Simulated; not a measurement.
# AlO (quartet): r2SCAN, PBE0 over a scan of the distance Al1–O2, 6-31G

Aim: run AlO (quartet) with these functionals over a scan of the distance Al1–O2, and hold them against the top wave-function level at the same points.

Program: an electronic-structure code, Gaussian basis. Level of theory: 6-31G, all electrons in the functionals. These are calculated values, not measurements.

To be run: r2SCAN, PBE0, at 1.459 Å; 1.629 Å; 1.784 Å; 1.992 Å; 2.175 Å; 2.495 Å; 2.877 Å; 3.228 Å; 3.946 Å; 4.839 Å; 6.213 Å.

32 further runs of the same task are left out: 10 for a known fault of the program, 16 that didn't finish, 6 set aside as unsound or not needed.

## (1) The system

The geometry derives from a PBE0/def2-TZVP stationary point (not a proven minimum). One bond is set to the value named and the two fragments are kept rigid.

2 atoms, charge 0, spin multiplicity 4.

Atoms are counted from 1 here; the program's logs count them from 0.

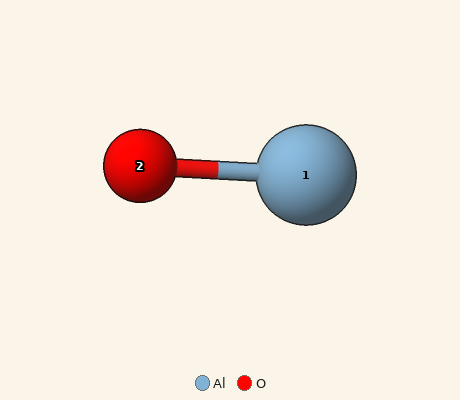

The structure; aluminium light blue, oxygen red; atoms are numbered from 1 in the order of the file.

No dispersion term is added.

The geometry shown and the zero of energy belong to the point 1.784 Å. The yardstick, FCI, and other wave-function levels (R restricted, U unrestricted, valence and pair active spaces) come from earlier runs.

## (2) r2SCAN, 1.459 Å

in.yaml reads:

```yaml
crystal:
  periodic: [false, false, false]
  atoms:
    - {symbol: Al, position_ang: [0.000000, 0.000000, 0.000000]}
    - {symbol: O, position_ang: [0.000000, 0.000000, 1.459000]}
basis:
  gaussian: {orbitals: 6-31G}
magnetization: {spin_polarized: true, initial_magnetization: 3}
hamiltonian: {xc: {name: r2SCAN}}
```

Run with:

```bash
dft run in.yaml --threads 1 --pin off --events-out ev --progress --plain --max-ram 2393MiB
```

Log:

```text
Functional definition: r2SCAN
  name "r2SCAN"
  cite "Furness, Kaplan, Ning, Perdew & Sun, J. Phys. Chem. Lett. 11, 8208 (2020) doi:10.1021/acs.jpclett.0c02405"
  cite "Furness, Kaplan, Ning, Perdew & Sun, J. Phys. Chem. Lett. 11, 9248 (2020) doi:10.1021/acs.jpclett.0c03077"
  parent r2scan
  parameter k0 = 0.174
  parameter k1 = 0.065
  parameter a1 = 4.9479
  exchange = r2scan_x(k0 = k0, k1 = k1, a1 = a1)
  correlation = r2scan_c
218 factors; integrals over basis functions are off by at most 1.1e-4 eV
mean field evaluation 1: about -8630.8152 eV, gradient 2.4e1 eV
mean field evaluation 2: about -8610.2363 eV, gradient 6.7e1 eV
mean field evaluation 4: about -8633.5832 eV, gradient 7.9e-1 eV
mean field evaluation 8: about -8633.5822 eV, gradient 4.2e-3 eV
mean field evaluation 16: about -8633.5822 eV, gradient 2.3e-6 eV
mean field evaluation 32: about -8633.5822 eV, gradient 2.1e-3 eV
mean field -8633.58218847 eV, -317.2782933739 hartree, gradient 2.3e-6 eV, S^2 3.751623; 6 other end points of the search recorded, 0 dependent functions left out
reference -8633.58220357 eV, -317.2782939290 hartree; 12, 9 occupied and 10, 13 virtual orbitals, 218 factors
Total energy: -8633.58220357 eV, -317.2782939290 hartree
```

Run time: 2.9 s. Hardware: 1 thread of Arm Neoverse V2, shared host.

From the report: ⟨S²⟩ of the determinant 3.752 (pure quartet: 3.75).

## (3) r2SCAN, 1.629 Å

Edit in.yaml of step 2 so:

```diff
@@ -4,3 +4,3 @@
     - {symbol: Al, position_ang: [0.000000, 0.000000, 0.000000]}
-    - {symbol: O, position_ang: [0.000000, 0.000000, 1.459000]}
+    - {symbol: O, position_ang: [0.000000, 0.000000, 1.629000]}
 basis:
```

Same command.

Log, cut to the lines that bear on the results:

```text
Functional definition: r2SCAN
  name "r2SCAN"
  cite "Furness, Kaplan, Ning, Perdew & Sun, J. Phys. Chem. Lett. 11, 8208 (2020) doi:10.1021/acs.jpclett.0c02405"
  cite "Furness, Kaplan, Ning, Perdew & Sun, J. Phys. Chem. Lett. 11, 9248 (2020) doi:10.1021/acs.jpclett.0c03077"
  parent r2scan
[...]
214 factors; integrals over basis functions are off by at most 1.4e-4 eV
[...]
mean field -8635.71326923 eV, -317.3566091475 hartree, gradient 4.1e-5 eV, S^2 3.752039; 9 other end points of the search recorded, 0 dependent functions left out
reference -8635.71328408 eV, -317.3566096932 hartree; 12, 9 occupied and 10, 13 virtual orbitals, 214 factors
Total energy: -8635.71328408 eV, -317.3566096932 hartree
```

Wall time 5.5 s (1 thread of Arm Neoverse V2, shared host).

From the report: ⟨S²⟩ of the determinant 3.752 (pure quartet: 3.75).

## (4) r2SCAN, 1.784 Å

Edit in.yaml of step 3 so:

```diff
@@ -4,3 +4,3 @@
     - {symbol: Al, position_ang: [0.000000, 0.000000, 0.000000]}
-    - {symbol: O, position_ang: [0.000000, 0.000000, 1.629000]}
+    - {symbol: O, position_ang: [0.000000, 0.000000, 1.784100]}
 basis:
```

Launched as before.

Log, cut to the lines that bear on the results:

```text
Functional definition: r2SCAN
  name "r2SCAN"
  cite "Furness, Kaplan, Ning, Perdew & Sun, J. Phys. Chem. Lett. 11, 8208 (2020) doi:10.1021/acs.jpclett.0c02405"
  cite "Furness, Kaplan, Ning, Perdew & Sun, J. Phys. Chem. Lett. 11, 9248 (2020) doi:10.1021/acs.jpclett.0c03077"
  parent r2scan
[...]
213 factors; integrals over basis functions are off by at most 1.6e-4 eV
[...]
mean field -8636.38912729 eV, -317.3814464732 hartree, gradient 1.4e-5 eV, S^2 3.753234; 8 other end points of the search recorded, 0 dependent functions left out
reference -8636.38914172 eV, -317.3814470035 hartree; 12, 9 occupied and 10, 13 virtual orbitals, 213 factors
Total energy: -8636.38914172 eV, -317.3814470035 hartree
```

Run time: 5.5 s. Hardware: 1 thread of Arm Neoverse V2, shared host.

From the report: ⟨S²⟩ of the determinant 3.753 (pure quartet: 3.75).

## (5) r2SCAN, 1.992 Å

Edit in.yaml of step 4 so:

```diff
@@ -4,3 +4,3 @@
     - {symbol: Al, position_ang: [0.000000, 0.000000, 0.000000]}
-    - {symbol: O, position_ang: [0.000000, 0.000000, 1.784100]}
+    - {symbol: O, position_ang: [0.000000, 0.000000, 1.992000]}
 basis:
```

Launched as before.

Log, cut to the lines that bear on the results:

```text
Functional definition: r2SCAN
  name "r2SCAN"
  cite "Furness, Kaplan, Ning, Perdew & Sun, J. Phys. Chem. Lett. 11, 8208 (2020) doi:10.1021/acs.jpclett.0c02405"
  cite "Furness, Kaplan, Ning, Perdew & Sun, J. Phys. Chem. Lett. 11, 9248 (2020) doi:10.1021/acs.jpclett.0c03077"
  parent r2scan
[...]
213 factors; integrals over basis functions are off by at most 1.8e-4 eV
[...]
mean field -8636.42824436 eV, -317.3828839990 hartree, gradient 6.0e-6 eV, S^2 3.758067; 9 other end points of the search recorded, 0 dependent functions left out
reference -8636.42825845 eV, -317.3828845166 hartree; 12, 9 occupied and 10, 13 virtual orbitals, 213 factors
Total energy: -8636.42825845 eV, -317.3828845166 hartree
```

Wall time 7 s (1 thread of Arm Neoverse V2, shared host).

From the report: ⟨S²⟩ of the determinant 3.758 (pure quartet: 3.75).

From 1.784 Å: -0.039 eV.

## (6) r2SCAN, 2.175 Å

Edit in.yaml of step 5 so:

```diff
@@ -4,3 +4,3 @@
     - {symbol: Al, position_ang: [0.000000, 0.000000, 0.000000]}
-    - {symbol: O, position_ang: [0.000000, 0.000000, 1.992000]}
+    - {symbol: O, position_ang: [0.000000, 0.000000, 2.175000]}
 basis:
```

The command is unchanged.

Log, cut to the lines that bear on the results:

```text
Functional definition: r2SCAN
  name "r2SCAN"
  cite "Furness, Kaplan, Ning, Perdew & Sun, J. Phys. Chem. Lett. 11, 8208 (2020) doi:10.1021/acs.jpclett.0c02405"
  cite "Furness, Kaplan, Ning, Perdew & Sun, J. Phys. Chem. Lett. 11, 9248 (2020) doi:10.1021/acs.jpclett.0c03077"
  parent r2scan
[...]
213 factors; integrals over basis functions are off by at most 2.0e-4 eV
[...]
mean field -8636.14549397 eV, -317.3724931139 hartree, gradient 2.9e-6 eV, S^2 3.767245; 12 other end points of the search recorded, 0 dependent functions left out
reference -8636.14550788 eV, -317.3724936249 hartree; 12, 9 occupied and 10, 13 virtual orbitals, 213 factors
Total energy: -8636.14550788 eV, -317.3724936249 hartree
```

Run time: 10 s. Hardware: 1 thread of Arm Neoverse V2, shared host.

From the report: ⟨S²⟩ of the determinant 3.767 (pure quartet: 3.75).

From 1.784 Å: +0.244 eV.

## (7) r2SCAN, 2.495 Å

in.yaml reads:

```yaml
crystal:
  periodic: [false, false, false]
  atoms:
    - {symbol: Al, position_ang: [0.000000, 0.000000, 0.000000]}
    - {symbol: O, position_ang: [0.000000, 0.000000, 2.495000]}
basis:
  gaussian: {orbitals: 6-31G}
magnetization: {spin_polarized: true, initial_magnetization: 3}
hamiltonian: {xc: {name: r2SCAN}}
output: {forces: true}
```

Same command.

Log, cut to the lines that bear on the results:

```text
Functional definition: r2SCAN
  name "r2SCAN"
  cite "Furness, Kaplan, Ning, Perdew & Sun, J. Phys. Chem. Lett. 11, 8208 (2020) doi:10.1021/acs.jpclett.0c02405"
  cite "Furness, Kaplan, Ning, Perdew & Sun, J. Phys. Chem. Lett. 11, 9248 (2020) doi:10.1021/acs.jpclett.0c03077"
  parent r2scan
[...]
213 factors; integrals over basis functions are off by at most 2.2e-4 eV
[...]
mean field -8635.59971535 eV, -317.3524361193 hartree, gradient 5.0e-6 eV, S^2 3.783721; 15 other end points of the search recorded, 0 dependent functions left out
[...]
reference -8635.59972917 eV, -317.3524366274 hartree; 12, 9 occupied and 10, 13 virtual orbitals, 213 factors
Total energy: -8635.59972917 eV, -317.3524366274 hartree
Atom 0 at     0.000000     0.000000     0.000000 Å, force    -0.000000     0.000000     1.420473 eV/Å
Atom 1 at     0.000000     0.000000     2.495000 Å, force     0.000000    -0.000000    -1.420473 eV/Å
Dipole moment:     0.000000    -0.000000    -0.445130 e Å
```

It took 12 s on 1 thread of Arm Neoverse V2, shared host.

From the report: ⟨S²⟩ of the determinant 3.784 (pure quartet: 3.75).

From 1.784 Å: +0.789 eV.

## (8) r2SCAN, 2.877 Å

Edit in.yaml of step 7 so:

```diff
@@ -4,3 +4,3 @@
     - {symbol: Al, position_ang: [0.000000, 0.000000, 0.000000]}
-    - {symbol: O, position_ang: [0.000000, 0.000000, 2.495000]}
+    - {symbol: O, position_ang: [0.000000, 0.000000, 2.877000]}
 basis:
```

Same command.

Log, cut to the lines that bear on the results:

```text
Functional definition: r2SCAN
  name "r2SCAN"
  cite "Furness, Kaplan, Ning, Perdew & Sun, J. Phys. Chem. Lett. 11, 8208 (2020) doi:10.1021/acs.jpclett.0c02405"
  cite "Furness, Kaplan, Ning, Perdew & Sun, J. Phys. Chem. Lett. 11, 9248 (2020) doi:10.1021/acs.jpclett.0c03077"
  parent r2scan
[...]
213 factors; integrals over basis functions are off by at most 2.9e-4 eV
[...]
mean field -8635.22612425 eV, -317.3387068997 hartree, gradient 3.6e-6 eV, S^2 3.773681; 13 other end points of the search recorded, 0 dependent functions left out
[...]
reference -8635.22613746 eV, -317.3387073851 hartree; 12, 9 occupied and 10, 13 virtual orbitals, 213 factors
Total energy: -8635.22613746 eV, -317.3387073851 hartree
Atom 0 at     0.000000     0.000000     0.000000 Å, force     0.000000    -0.000000     0.596417 eV/Å
Atom 1 at     0.000000     0.000000     2.877000 Å, force    -0.000000     0.000000    -0.596417 eV/Å
Dipole moment:     0.000000    -0.000000    -0.271588 e Å
```

It took 16 s on 1 thread of Arm Neoverse V2, shared host.

From the report: ⟨S²⟩ of the determinant 3.774 (pure quartet: 3.75).

From 1.784 Å: +1.163 eV.

## (9) r2SCAN, 3.228 Å

in.yaml reads:

```yaml
crystal:
  periodic: [false, false, false]
  atoms:
    - {symbol: Al, position_ang: [0.000000, 0.000000, 0.000000]}
    - {symbol: O, position_ang: [0.000000, 0.000000, 3.228000]}
basis:
  gaussian: {orbitals: 6-31G}
magnetization: {spin_polarized: true, initial_magnetization: 3}
hamiltonian: {xc: {name: r2SCAN}}
```

Launched as before.

Log, cut to the lines that bear on the results:

```text
Functional definition: r2SCAN
  name "r2SCAN"
  cite "Furness, Kaplan, Ning, Perdew & Sun, J. Phys. Chem. Lett. 11, 8208 (2020) doi:10.1021/acs.jpclett.0c02405"
  cite "Furness, Kaplan, Ning, Perdew & Sun, J. Phys. Chem. Lett. 11, 9248 (2020) doi:10.1021/acs.jpclett.0c03077"
  parent r2scan
[...]
213 factors; integrals over basis functions are off by at most 3.8e-4 eV
[...]
mean field -8635.09576114 eV, -317.3339161436 hartree, gradient 4.8e-6 eV, S^2 3.754890; 20 other end points of the search recorded, 0 dependent functions left out
reference -8635.09577368 eV, -317.3339166047 hartree; 12, 9 occupied and 10, 13 virtual orbitals, 213 factors
Total energy: -8635.09577368 eV, -317.3339166047 hartree
```

Wall time 22 s (1 thread of Arm Neoverse V2, shared host).

From the report: ⟨S²⟩ of the determinant 3.755 (pure quartet: 3.75).

From 1.784 Å: +1.293 eV.

## (10) r2SCAN, 3.946 Å

in.yaml reads:

```yaml
crystal:
  periodic: [false, false, false]
  atoms:
    - {symbol: Al, position_ang: [0.000000, 0.000000, 0.000000]}
    - {symbol: O, position_ang: [0.000000, 0.000000, 3.946000]}
basis:
  gaussian: {orbitals: 6-31G}
magnetization: {spin_polarized: true, initial_magnetization: 3}
hamiltonian: {xc: {name: r2SCAN}}
output: {forces: true}
```

Launched as before.

Log, cut to the lines that bear on the results:

```text
Functional definition: r2SCAN
  name "r2SCAN"
  cite "Furness, Kaplan, Ning, Perdew & Sun, J. Phys. Chem. Lett. 11, 8208 (2020) doi:10.1021/acs.jpclett.0c02405"
  cite "Furness, Kaplan, Ning, Perdew & Sun, J. Phys. Chem. Lett. 11, 9248 (2020) doi:10.1021/acs.jpclett.0c03077"
  parent r2scan
[...]
213 factors; integrals over basis functions are off by at most 3.9e-4 eV
[...]
mean field -8635.04838096 eV, -317.3321749541 hartree, gradient 4.4e-6 eV, S^2 3.752738; 14 other end points of the search recorded, 0 dependent functions left out
[...]
reference -8635.04839352 eV, -317.3321754157 hartree; 12, 9 occupied and 10, 13 virtual orbitals, 213 factors
Total energy: -8635.04839352 eV, -317.3321754157 hartree
Atom 0 at     0.000000     0.000000     0.000000 Å, force     0.000000    -0.000000     0.054274 eV/Å
Atom 1 at     0.000000     0.000000     3.946000 Å, force    -0.000000     0.000000    -0.054274 eV/Å
Dipole moment:     0.000000    -0.000000     0.059458 e Å
```

It took 18 s on 1 thread of Arm Neoverse V2, shared host.

From the report: ⟨S²⟩ of the determinant 3.753 (pure quartet: 3.75).

From 1.784 Å: +1.341 eV.

## (11) r2SCAN, 4.839 Å

Edit in.yaml of step 10 so:

```diff
@@ -4,3 +4,3 @@
     - {symbol: Al, position_ang: [0.000000, 0.000000, 0.000000]}
-    - {symbol: O, position_ang: [0.000000, 0.000000, 3.946000]}
+    - {symbol: O, position_ang: [0.000000, 0.000000, 4.839000]}
 basis:
```

Launched as before.

Log, cut to the lines that bear on the results:

```text
Functional definition: r2SCAN
  name "r2SCAN"
  cite "Furness, Kaplan, Ning, Perdew & Sun, J. Phys. Chem. Lett. 11, 8208 (2020) doi:10.1021/acs.jpclett.0c02405"
  cite "Furness, Kaplan, Ning, Perdew & Sun, J. Phys. Chem. Lett. 11, 9248 (2020) doi:10.1021/acs.jpclett.0c03077"
  parent r2scan
[...]
213 factors; integrals over basis functions are off by at most 3.2e-4 eV
[...]
mean field -8635.00933079 eV, -317.3307398871 hartree, gradient 7.6e-10 eV, S^2 3.752168; 18 other end points of the search recorded, 0 dependent functions left out
[...]
reference -8635.00934342 eV, -317.3307403511 hartree; 12, 9 occupied and 10, 13 virtual orbitals, 213 factors
Total energy: -8635.00934342 eV, -317.3307403511 hartree
Atom 0 at     0.000000     0.000000     0.000000 Å, force     0.000000     0.000000     0.030836 eV/Å
Atom 1 at     0.000000     0.000000     4.839000 Å, force    -0.000000    -0.000000    -0.030836 eV/Å
Dipole moment:    -0.000000     0.000000     0.019372 e Å
```

It took 32 s on 1 thread of Arm Neoverse V2, shared host.

From the report: ⟨S²⟩ of the determinant 3.752 (pure quartet: 3.75).

From 1.784 Å: +1.380 eV.

## (12) r2SCAN, 6.213 Å

Edit in.yaml of step 11 so:

```diff
@@ -4,3 +4,3 @@
     - {symbol: Al, position_ang: [0.000000, 0.000000, 0.000000]}
-    - {symbol: O, position_ang: [0.000000, 0.000000, 4.839000]}
+    - {symbol: O, position_ang: [0.000000, 0.000000, 6.213000]}
 basis:
```

Same command.

Log, cut to the lines that bear on the results:

```text
Functional definition: r2SCAN
  name "r2SCAN"
  cite "Furness, Kaplan, Ning, Perdew & Sun, J. Phys. Chem. Lett. 11, 8208 (2020) doi:10.1021/acs.jpclett.0c02405"
  cite "Furness, Kaplan, Ning, Perdew & Sun, J. Phys. Chem. Lett. 11, 9248 (2020) doi:10.1021/acs.jpclett.0c03077"
  parent r2scan
[...]
213 factors; integrals over basis functions are off by at most 1.3e-4 eV
[...]
mean field -8634.99048361 eV, -317.3300472660 hartree, gradient 2.1e-9 eV, S^2 3.752029; 13 other end points of the search recorded, 0 dependent functions left out
[...]
reference -8634.99049815 eV, -317.3300478004 hartree; 12, 9 occupied and 10, 13 virtual orbitals, 213 factors
Total energy: -8634.99049815 eV, -317.3300478004 hartree
Atom 0 at     0.000000     0.000000     0.000000 Å, force     0.000000    -0.000000     0.003311 eV/Å
Atom 1 at     0.000000     0.000000     6.213000 Å, force     0.000000     0.000000    -0.003311 eV/Å
Dipole moment:     0.000000     0.000000     0.003223 e Å
```

Wall time 32 s (1 thread of Arm Neoverse V2, shared host).

From the report: ⟨S²⟩ of the determinant 3.752 (pure quartet: 3.75).

From 1.784 Å: +1.399 eV.

## (13) PBE0, 1.459 Å

in.yaml reads:

```yaml
crystal:
  periodic: [false, false, false]
  atoms:
    - {symbol: Al, position_ang: [0.000000, 0.000000, 0.000000]}
    - {symbol: O, position_ang: [0.000000, 0.000000, 1.459000]}
basis:
  gaussian: {orbitals: 6-31G}
magnetization: {spin_polarized: true, initial_magnetization: 3}
hamiltonian: {xc: {name: PBE0}}
output: {orbitals: {seedname: orbitals}}
```

The command is unchanged.

Log:

```text
Functional definition: PBE0
  name "PBE0"
  cite "Adamo & Barone, J. Chem. Phys. 110, 6158 (1999) doi:10.1063/1.478522"
  cite "Perdew, Burke & Ernzerhof, Phys. Rev. Lett. 77, 3865 (1996) doi:10.1103/PhysRevLett.77.3865"
  parent pbe
  parameter a = 0.25
  parameter kappa = 0.804
  parameter beta = 0.06672455060314922
  exchange = (1 - a)*pbe_x(kappa = kappa, mu = beta*pi^2/3) + a*exact_x
  correlation = pbe_c(beta = beta)
218 factors; integrals over basis functions are off by at most 1.1e-4 eV
mean field evaluation 1: about -8627.9466 eV, gradient 2.2e1 eV
mean field evaluation 2: about -8622.6459 eV, gradient 4.0e1 eV
mean field evaluation 4: about -8629.9799 eV, gradient 2.3e-1 eV
mean field evaluation 8: about -8630.0042 eV, gradient 1.4e-2 eV
mean field evaluation 16: about -8629.7012 eV, gradient 1.4e0 eV
mean field -8630.00424104 eV, -317.1468062311 hartree, gradient 4.0e-5 eV, S^2 3.751041; 2 other end points of the search recorded, 0 dependent functions left out
reference -8630.00426593 eV, -317.1468071460 hartree; 12, 9 occupied and 10, 13 virtual orbitals, 218 factors
Total energy: -8630.00426593 eV, -317.1468071460 hartree
```

Run time: 0.6 s. Hardware: 1 thread of Arm Neoverse V2, shared host.

From the report: ⟨S²⟩ of the determinant 3.751 (pure quartet: 3.75).

## (14) PBE0, 1.629 Å

Edit in.yaml of step 13 so:

```diff
@@ -4,3 +4,3 @@
     - {symbol: Al, position_ang: [0.000000, 0.000000, 0.000000]}
-    - {symbol: O, position_ang: [0.000000, 0.000000, 1.459000]}
+    - {symbol: O, position_ang: [0.000000, 0.000000, 1.629000]}
 basis:
```

Same command.

Log:

```text
Functional definition: PBE0
  name "PBE0"
  cite "Adamo & Barone, J. Chem. Phys. 110, 6158 (1999) doi:10.1063/1.478522"
  cite "Perdew, Burke & Ernzerhof, Phys. Rev. Lett. 77, 3865 (1996) doi:10.1103/PhysRevLett.77.3865"
  parent pbe
  parameter a = 0.25
  parameter kappa = 0.804
  parameter beta = 0.06672455060314922
  exchange = (1 - a)*pbe_x(kappa = kappa, mu = beta*pi^2/3) + a*exact_x
  correlation = pbe_c(beta = beta)
214 factors; integrals over basis functions are off by at most 1.4e-4 eV
mean field evaluation 1: about -8630.3748 eV, gradient 1.9e1 eV
mean field evaluation 2: about -8624.4092 eV, gradient 4.0e1 eV
mean field evaluation 4: about -8632.0995 eV, gradient 2.3e-1 eV
mean field evaluation 8: about -8632.1211 eV, gradient 2.4e-2 eV
mean field evaluation 16: about -8632.1211 eV, gradient 6.8e-5 eV
mean field -8632.12111495 eV, -317.2245999124 hartree, gradient 2.1e-6 eV, S^2 3.751578; 1 other end points of the search recorded, 0 dependent functions left out
reference -8632.12114057 eV, -317.2246008540 hartree; 12, 9 occupied and 10, 13 virtual orbitals, 214 factors
Total energy: -8632.12114057 eV, -317.2246008540 hartree
```

Run time: 0.6 s. Hardware: 1 thread of Arm Neoverse V2, shared host.

From the report: ⟨S²⟩ of the determinant 3.752 (pure quartet: 3.75).

## (15) PBE0, 1.784 Å

Edit in.yaml of step 14 so:

```diff
@@ -4,3 +4,3 @@
     - {symbol: Al, position_ang: [0.000000, 0.000000, 0.000000]}
-    - {symbol: O, position_ang: [0.000000, 0.000000, 1.629000]}
+    - {symbol: O, position_ang: [0.000000, 0.000000, 1.784100]}
 basis:
```

The command is unchanged.

Log:

```text
Functional definition: PBE0
  name "PBE0"
  cite "Adamo & Barone, J. Chem. Phys. 110, 6158 (1999) doi:10.1063/1.478522"
  cite "Perdew, Burke & Ernzerhof, Phys. Rev. Lett. 77, 3865 (1996) doi:10.1103/PhysRevLett.77.3865"
  parent pbe
  parameter a = 0.25
  parameter kappa = 0.804
  parameter beta = 0.06672455060314922
  exchange = (1 - a)*pbe_x(kappa = kappa, mu = beta*pi^2/3) + a*exact_x
  correlation = pbe_c(beta = beta)
213 factors; integrals over basis functions are off by at most 1.6e-4 eV
mean field evaluation 1: about -8631.1625 eV, gradient 1.8e1 eV
mean field evaluation 2: about -8623.7549 eV, gradient 4.3e1 eV
mean field evaluation 4: about -8632.7723 eV, gradient 2.3e-1 eV
mean field evaluation 8: about -8632.7900 eV, gradient 4.1e-2 eV
mean field evaluation 16: about -8632.7900 eV, gradient 3.9e-5 eV
mean field -8632.78997842 eV, -317.2491801917 hartree, gradient 9.6e-6 eV, S^2 3.753099; 1 other end points of the search recorded, 0 dependent functions left out
reference -8632.79000379 eV, -317.2491811242 hartree; 12, 9 occupied and 10, 13 virtual orbitals, 213 factors
Total energy: -8632.79000379 eV, -317.2491811242 hartree
```

It took 0.66 s on 1 thread of Arm Neoverse V2, shared host.

From the report: ⟨S²⟩ of the determinant 3.753 (pure quartet: 3.75).

[end of part 1 of 2]
